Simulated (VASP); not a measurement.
# The band structure of InSe, by element

InSe, trigonal, space group R3m (No. 160); a = 3.963 Å and c = 24.166 Å. Computed with PBEsol and spin–orbit coupling in VASP (5 × 5 × 5 k-points). The size of the dots shows how much of each state lies on each element, as shares of the weight projected on atoms.

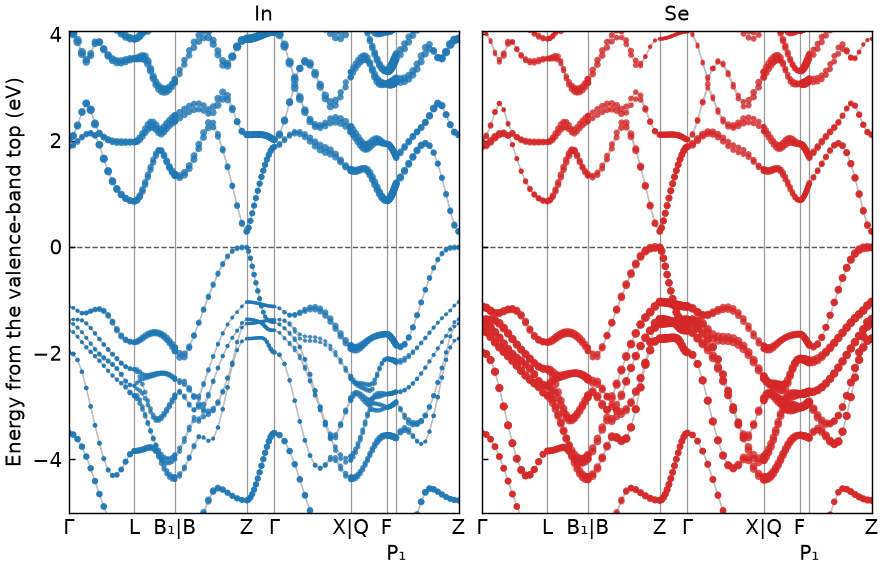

At the valence-band top, between Z and B (about 7 % of the way from Z), 73 % of the weight lies on Se and 27 % on In. At the conduction-band bottom, at Z, 51 % of the weight lies on Se and 49 % on In. On the lines shown, the highest filled state is between Z and B (about 7 % of the way from Z), the lowest empty one at Z. That makes an indirect gap of 0.29 eV. Vertical transitions start at 0.30 eV, at Z. Gaps from PBEsol tend to fall short of measured ones, often by a third or more.

Run time: 7.2 min on 4 MPI ranks of AMD EPYC 7R43 (Zen 3), shared host (VASP, SCF and bands, PBEsol+D3(BJ), spin-orbit, InSe, 4 atoms, k-mesh 5×5×5, cutoff 400 eV).
